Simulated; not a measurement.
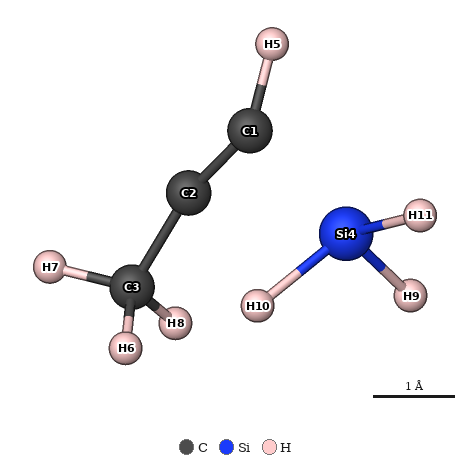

Fig. 1: The input geometry (ball-and-stick view, seen at a tilt; atoms are numbered from 1 in the order of the input).

# Run report: C₃H₇Si, geometry relaxation (part 1 of 2)

The run: geometry relaxation of C₃H₇Si, multiplicity 2. Method and program: UKS PBE0-D4/def2-TZVP.

The geometry is a transition state displaced along its imaginary mode. Figures and captions count atoms from 1; the log counts them from 0 in places.

What the program printed
```
Functional definition: PBE0
  name "PBE0"
  cite "Adamo & Barone, J. Chem. Phys. 110, 6158 (1999) doi:10.1063/1.478522"
  cite "Perdew, Burke & Ernzerhof, Phys. Rev. Lett. 77, 3865 (1996) doi:10.1103/PhysRevLett.77.3865"
  parent pbe
  parameter a = 0.25
  parameter kappa = 0.804
  parameter beta = 0.06672455060314922
  exchange = (1 - a)*pbe_x(kappa = kappa, mu = beta*pi^2/3) + a*exact_x
  correlation = pbe_c(beta = beta)
1116 factors; their error is unknown
mean field evaluation 1: about -11085.9946 eV, gradient 3.8e1 eV
mean field evaluation 2: about -11079.5168 eV, gradient 4.8e1 eV
mean field evaluation 4: about -11093.0982 eV, gradient 5.0e0 eV
mean field evaluation 8: about -11093.2261 eV, gradient 2.0e-1 eV
mean field evaluation 16: about -11093.2586 eV, gradient 1.0e-3 eV
mean field -11093.25863006 eV, -407.6697353738 hartree, gradient 5.0e-5 eV, S^2 0.770077; 0 other end points of the search recorded, 0 dependent functions left out
the calculation of the forces begins
reference -11093.25866437 eV, -407.6697366348 hartree; 20, 19 occupied and 152, 153 virtual orbitals, 1116 factors
relax step   1: F+E_penalty+E_count = -11093.42852513 eV  Δ(F+E_penalty+E_count) = +0.000e0 eV  max|allowed force component| = 2.061e0 eV/Å  Δτ_max = 0.0000 Å  (37 SCF iters, accepted)
these checks for a lower state are left out or cut short: starts, cluster_reference, orbital_swaps, neighbouring_geometries, increment
1116 factors; their error is unknown
mean field -11093.58697714 eV, -407.6818019067 hartree, gradient 8.0e-5 eV, S^2 0.763502; 0 other end points of the search recorded, 0 dependent functions left out
[... from here on the field's lines of each further geometry are left out, up to the last ...]
relax step   2: F+E_penalty+E_count = -11093.75919073 eV  Δ(F+E_penalty+E_count) = -3.307e-1 eV  max|allowed force component| = 2.680e0 eV/Å  Δτ_max = 0.1953 Å  (37 SCF iters, accepted)
relax step   3: F+E_penalty+E_count = -11093.96062492 eV  Δ(F+E_penalty+E_count) = -2.014e-1 eV  max|allowed force component| = 2.205e0 eV/Å  Δτ_max = 0.1955 Å  (43 SCF iters, accepted)
relax step   4: F+E_penalty+E_count = -11094.22225402 eV  Δ(F+E_penalty+E_count) = -2.616e-1 eV  max|allowed force component| = 9.119e-1 eV/Å  Δτ_max = 0.2000 Å  (44 SCF iters, accepted)
relax step   5: F+E_penalty+E_count = -11094.26763232 eV  Δ(F+E_penalty+E_count) = -4.538e-2 eV  max|allowed force component| = 4.934e-1 eV/Å  Δτ_max = 0.0803 Å  (38 SCF iters, accepted)
relax step   6: F+E_penalty+E_count = -11094.28011702 eV  Δ(F+E_penalty+E_count) = -1.248e-2 eV  max|allowed force component| = 1.058e0 eV/Å  Δτ_max = 0.2000 Å  (37 SCF iters, accepted)
relax step   7: F+E_penalty+E_count = -11094.29495784 eV  Δ(F+E_penalty+E_count) = -1.484e-2 eV  max|allowed force component| = 2.338e-1 eV/Å  Δτ_max = 0.0328 Å  (40 SCF iters, accepted)
relax step   8: F+E_penalty+E_count = -11094.30091082 eV  Δ(F+E_penalty+E_count) = -5.953e-3 eV  max|allowed force component| = 1.012e-1 eV/Å  Δτ_max = 0.0593 Å  (38 SCF iters, accepted)
relax step   9: F+E_penalty+E_count = -11094.29282876 eV  Δ(F+E_penalty+E_count) = +8.082e-3 eV  max|allowed force component| = 6.057e-1 eV/Å  Δτ_max = 0.1952 Å  (37 SCF iters, rejected (line search))
relax step  10: F+E_penalty+E_count = -11094.30835137 eV  Δ(F+E_penalty+E_count) = -7.441e-3 eV  max|allowed force component| = 4.286e-2 eV/Å  Δτ_max = 0.0976 Å  (37 SCF iters, accepted)
relax step  11: F+E_penalty+E_count = -11094.31423157 eV  Δ(F+E_penalty+E_count) = -5.880e-3 eV  max|allowed force component| = 9.391e-2 eV/Å  Δτ_max = 0.0989 Å  (37 SCF iters, accepted)
relax step  12: F+E_penalty+E_count = -11094.31383392 eV  Δ(F+E_penalty+E_count) = +3.976e-4 eV  max|allowed force component| = 2.804e-1 eV/Å  Δτ_max = 0.1463 Å  (36 SCF iters, rejected (line search))
relax step  13: F+E_penalty+E_count = -11094.31654137 eV  Δ(F+E_penalty+E_count) = -2.310e-3 eV  max|allowed force component| = 1.005e-1 eV/Å  Δτ_max = 0.0730 Å  (36 SCF iters, accepted)
relax step  14: F+E_penalty+E_count = -11094.32061750 eV  Δ(F+E_penalty+E_count) = -4.076e-3 eV  max|allowed force component| = 8.073e-2 eV/Å  Δτ_max = 0.0733 Å  (36 SCF iters, accepted)
relax step  15: F+E_penalty+E_count = -11094.32472027 eV  Δ(F+E_penalty+E_count) = -4.103e-3 eV  max|allowed force component| = 1.000e-1 eV/Å  Δτ_max = 0.1100 Å  (37 SCF iters, accepted)
relax step  16: F+E_penalty+E_count = -11094.32675653 eV  Δ(F+E_penalty+E_count) = -2.036e-3 eV  max|allowed force component| = 1.242e-1 eV/Å  Δτ_max = 0.0581 Å  (36 SCF iters, accepted)
relax step  17: F+E_penalty+E_count = -11094.32897060 eV  Δ(F+E_penalty+E_count) = -2.214e-3 eV  max|allowed force component| = 9.139e-2 eV/Å  Δτ_max = 0.0443 Å  (37 SCF iters, accepted)
relax step  18: F+E_penalty+E_count = -11094.33133432 eV  Δ(F+E_penalty+E_count) = -2.364e-3 eV  max|allowed force component| = 5.858e-2 eV/Å  Δτ_max = 0.0888 Å  (36 SCF iters, accepted)
relax step  19: F+E_penalty+E_count = -11094.33207693 eV  Δ(F+E_penalty+E_count) = -7.426e-4 eV  max|allowed force component| = 6.890e-2 eV/Å  Δτ_max = 0.0778 Å  (38 SCF iters, accepted)
relax step  20: F+E_penalty+E_count = -11094.33243787 eV  Δ(F+E_penalty+E_count) = -3.609e-4 eV  max|allowed force component| = 3.879e-2 eV/Å  Δτ_max = 0.0220 Å  (38 SCF iters, accepted)
relax step  21: F+E_penalty+E_count = -11094.33250603 eV  Δ(F+E_penalty+E_count) = -6.816e-5 eV  max|allowed force component| = 4.147e-2 eV/Å  Δτ_max = 0.0217 Å  (37 SCF iters, accepted)
relax step  22: F+E_penalty+E_count = -11094.33270690 eV  Δ(F+E_penalty+E_count) = -2.009e-4 eV  max|allowed force component| = 1.325e-2 eV/Å  Δτ_max = 0.0107 Å  (38 SCF iters, accepted)
relax step  23: F+E_penalty+E_count = -11094.33271629 eV  Δ(F+E_penalty+E_count) = -9.391e-6 eV  max|allowed force component| = 5.678e-3 eV/Å  Δτ_max = 0.0041 Å  (28 SCF iters, accepted)
the calculation of the forces begins
reference -11094.16061237 eV, -407.7028826123 hartree; 20, 19 occupied and 152, 153 virtual orbitals, 1116 factors
relax step  24: F+E_penalty+E_count = -11094.33272086 eV  Δ(F+E_penalty+E_count) = -4.573e-6 eV  max|allowed force component| = 1.940e-3 eV/Å  Δτ_max = 0.0048 Å  (29 SCF iters, accepted)
1116 factors; their error is unknown
mean field evaluation 192: about -11094.1324 eV, gradient 1.2e-1 eV
```

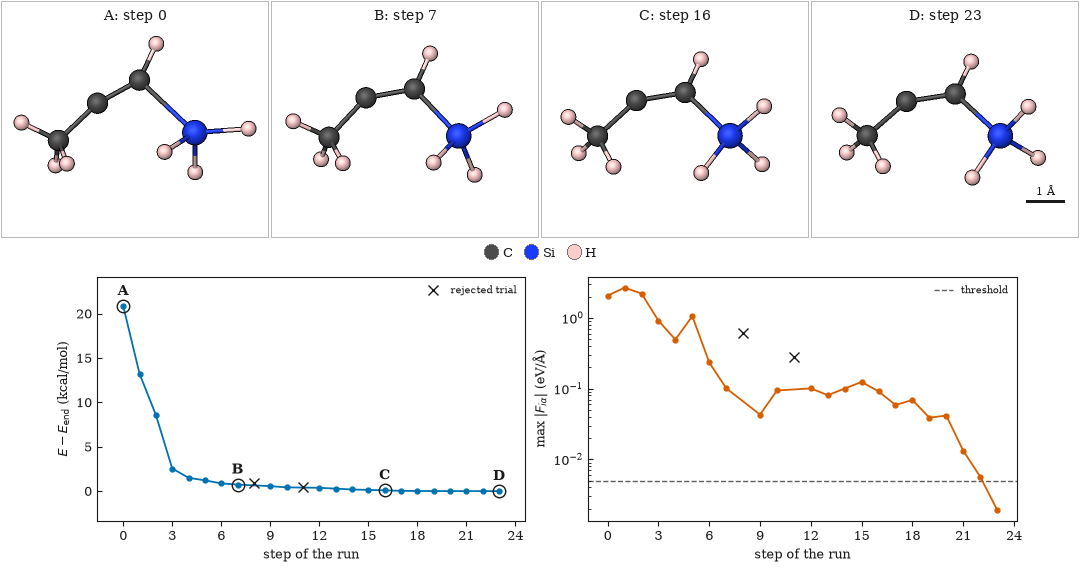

Fig. 2: Frames of the relaxation (ball-and-stick view, seen at a tilt) above the curves, on which the letters mark them (the first geometry is step 0 here and step 1 in the log).

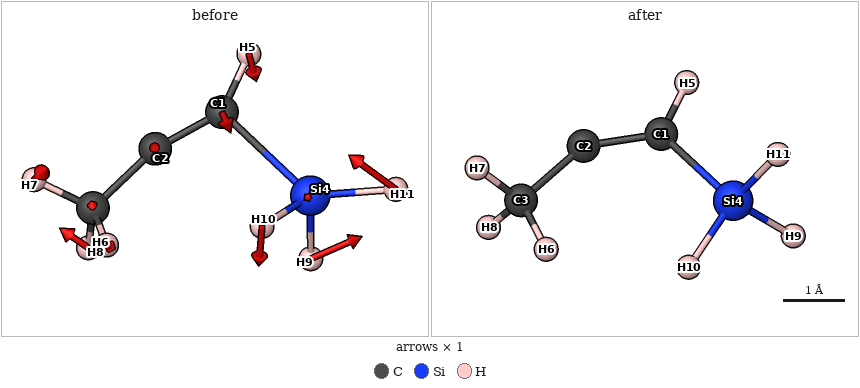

Fig. 3: Before (left) and after (right) the relaxation, at one scale (ball-and-stick view, seen at a tilt). The red arrows give the displacements, at true length. After 23 geometry steps the energy has fallen by 20.9 kcal/mol. The largest force component goes from 2.1 to 0.0019 eV/Å. The line search rejected the trial steps at points 8, 11 (counted from 0) and went back. The atom that moves furthest after the best rigid fit is H11 (1.10 Å). Largest moves by element: H 1.10 Å, C 0.42 Å, Si 0.15 Å. Distances before and after: C1–Si4 2.180 → 1.869 Å, C1–C2 1.266 → 1.308 Å, Si4–H11 1.511 → 1.488 Å, C2–C3 1.442 → 1.459 Å. Among the angles that change: C1–Si4–H11 135.5° → 110.7°, C2–C1–H5 140.4° → 119.2°, C1–C2–C3 163.1° → 142.0°. (Atoms are counted from 1 in the order of the input.)

```
mean field -11094.16057881 eV, -407.7028813791 hartree, gradient 1.9e-5 eV, S^2 0.761365; 1 other end points of the search recorded, 0 dependent functions left out
the calculation of the forces begins
reference -11094.16061237 eV, -407.7028826123 hartree; 20, 19 occupied and 152, 153 virtual orbitals, 1116 factors
Total energy: -11094.33275442 eV, -407.7092087159 hartree
Atom 0 at    -0.248489    -1.022349     0.470325 Å, force    -0.001782    -0.001940     0.001483 eV/Å
Atom 1 at     0.921000    -0.795301    -0.068851 Å, force     0.001343     0.000556    -0.001467 eV/Å
Atom 2 at     1.691768     0.240732    -0.748154 Å, force     0.001111     0.000636     0.000080 eV/Å
Atom 3 at    -1.620259     0.244964     0.542813 Å, force    -0.000701     0.000355     0.000066 eV/Å
Atom 4 at    -0.451701    -2.002190     0.907483 Å, force     0.000046     0.000845    -0.000353 eV/Å
Atom 5 at     1.116578     1.169693    -0.863524 Å, force     0.000067    -0.000469     0.000212 eV/Å
Atom 6 at     2.603409     0.472319    -0.190219 Å, force    -0.000114     0.000084    -0.000523 eV/Å
Atom 7 at     1.998203    -0.095198    -1.742773 Å, force    -0.000196    -0.000064     0.000584 eV/Å
Atom 8 at    -2.830139    -0.247952    -0.169926 Å, force     0.000102    -0.000097     0.000117 eV/Å
Atom 9 at    -1.174259     1.513387    -0.090345 Å, force    -0.000077     0.000003     0.000018 eV/Å
Atom 10 at    -2.006211     0.521895     1.953172 Å, force     0.000202     0.000092    -0.000216 eV/Å
Dipole moment:     0.158234     0.086399    -0.093334 e Å
```

Trajectory as extended XYZ (Å, eV, eV/Å), 20 of the 24 frames kept, from step=1 to step=24
```
11
Properties=species:S:1:pos:R:3:forces:R:3 step=1 energy=-11093.42852
C     0.0500   -1.0844    0.8221   -2.0607   0.5802   0.5107
C     0.9130   -0.6121    0.0250    0.3119  -0.7549   0.3696
C     1.6064    0.2318   -0.9161   -0.1417   0.2217  -0.0046
Si   -1.7088    0.1935    0.6626    1.1757  -0.2605  -0.1914
H    -0.1009   -1.9421    1.5045    0.5636   0.5340  -0.6469
H     1.2680    1.2727   -0.8120    0.0848   0.0043  -0.0968
H     2.6907    0.2114   -0.7525   -0.0772  -0.0007  -0.0238
H     1.4094   -0.0911   -1.9439    0.0283   0.0252   0.0607
H    -2.1184   -0.0647   -0.7383   -0.0949  -0.0050  -0.0925
H    -1.0211    1.5177    0.7021   -0.1236   0.0040  -0.0142
H    -2.9884    0.3673    1.4465    0.3338  -0.3484   0.1293
11
Properties=species:S:1:pos:R:3:forces:R:3 step=2 energy=-11093.75919
C    -0.0242   -1.0602    0.8204   -2.6799   1.2319   0.5056
C     0.8717   -0.6133    0.0446    1.4260  -0.5449  -0.3431
C     1.5802    0.2276   -0.8947   -0.2266   0.1836   0.0358
Si   -1.6313    0.2122    0.6036    0.7796  -0.6825   0.1627
H    -0.1347   -1.8996    1.5036    0.4167  -0.0546  -0.2131
H     1.2581    1.2752   -0.8126    0.0407   0.0354  -0.0579
H     2.6624    0.2002   -0.7270   -0.0253  -0.0164   0.0098
H     1.3954   -0.0987   -1.9225   -0.0031  -0.0140   0.0250
H    -2.1109   -0.0471   -0.7799   -0.0609   0.0820  -0.0003
H    -1.0134    1.5671    0.6639   -0.0871  -0.0225  -0.0418
H    -2.8535    0.2368    1.5005    0.4198  -0.1979  -0.0828
11
Properties=species:S:1:pos:R:3:forces:R:3 step=3 energy=-11093.96062
C    -0.1476   -0.9645    0.8223    0.1787  -0.3185   0.2492
C     0.8292   -0.5988    0.0637    1.5014  -0.7001  -0.1942
C     1.5623    0.2261   -0.8785   -0.2994   0.2510   0.0572
Si   -1.5135    0.1580    0.5763   -2.2046   1.5336  -0.1590
H    -0.2132   -1.8223    1.4746    0.3718  -0.4235   0.1067
H     1.2645    1.2840   -0.8263   -0.0113   0.0004  -0.0096
H     2.6428    0.1851   -0.7070   -0.0169  -0.0653   0.0661
H     1.3865   -0.1092   -1.9046   -0.0436  -0.0600   0.0079
H    -2.0999   -0.0365   -0.7879    0.0439   0.0198   0.0923
H    -1.0084    1.5630    0.6399   -0.0063  -0.0625  -0.0486
H    -2.7029    0.1151    1.5275    0.4863  -0.1749  -0.1679
11
Properties=species:S:1:pos:R:3:forces:R:3 step=5 energy=-11094.26763
C    -0.1267   -0.9661    0.7617    0.2771   0.4055  -0.2896
C     1.0005   -0.7504    0.1166   -0.4934  -0.0856   0.2254
C     1.5764    0.2028   -0.8284    0.1373   0.1797  -0.1463
Si   -1.5685    0.2365    0.5062    0.1508  -0.2799   0.1798
H    -0.2051   -1.8243    1.4251   -0.1398  -0.0320   0.0240
H     1.1853    1.2240   -0.6673    0.0737  -0.2137  -0.0157
H     2.6701    0.2417   -0.7399   -0.1643   0.0300  -0.0199
H     1.3422   -0.0852   -1.8634    0.0532   0.0111   0.1512
H    -2.2439   -0.0442   -0.7918    0.0040   0.0576   0.0262
H    -1.0412    1.6295    0.4878   -0.0267  -0.0336  -0.0570
H    -2.5893    0.1357    1.5935    0.1283  -0.0392  -0.0780
11
Properties=species:S:1:pos:R:3:forces:R:3 step=6 energy=-11094.28012
C    -0.1472   -0.9206    0.7241   -0.5867  -0.0679   0.2282
C     0.9651   -0.7309    0.0872    1.0577   0.2864  -0.6187
C     1.6321    0.1965   -0.8541   -0.3666  -0.3871   0.3948
Si   -1.6019    0.2442    0.5335    0.0637   0.0238   0.0451
H    -0.2654   -1.7985    1.3629   -0.0200   0.0269  -0.0161
H     1.1877    1.1957   -0.7805   -0.0066   0.0794  -0.1150
H     2.7027    0.2849   -0.6553   -0.0255  -0.0364   0.0714
H     1.5192   -0.1773   -1.8760   -0.0078   0.0758  -0.0100
H    -2.3393   -0.0104   -0.7345   -0.0154  -0.0024   0.0227
H    -1.1240    1.6541    0.5160   -0.0150  -0.0139  -0.0304
H    -2.5292    0.0623    1.6767   -0.0778   0.0152   0.0280
11
Properties=species:S:1:pos:R:3:forces:R:3 step=7 energy=-11094.29496
C    -0.1443   -0.9282    0.7160   -0.0034  -0.0800   0.0588
C     0.9902   -0.7423    0.0947    0.0998   0.1264  -0.2338
C     1.6210    0.1940   -0.8448   -0.0735  -0.1612   0.2047
Si   -1.5881    0.2468    0.5391   -0.0314   0.0360  -0.0513
H    -0.2727   -1.8119    1.3441   -0.0147   0.0338  -0.0026
H     1.1579    1.1872   -0.7903   -0.0215   0.0322  -0.0202
H     2.6871    0.3041   -0.6372    0.0344   0.0272   0.0031
H     1.5220   -0.1766   -1.8687    0.0114  -0.0023  -0.0173
H    -2.3408   -0.0024   -0.7211   -0.0149  -0.0327   0.0110
H    -1.1084    1.6549    0.4872    0.0041  -0.0116   0.0347
H    -2.5241    0.0742    1.6810    0.0098   0.0322   0.0131
```

Time and hardware: the PBE0-D4/def2-TZVP run behind this (11 atoms in its input) took 54 s on 8 threads of virtual AMD Turin. Command: `dft run in.yaml --threads 8 --pin off --events-out ev --progress --plain --max-ram 19148MiB`. The host was shared with other jobs. The program was a development build.
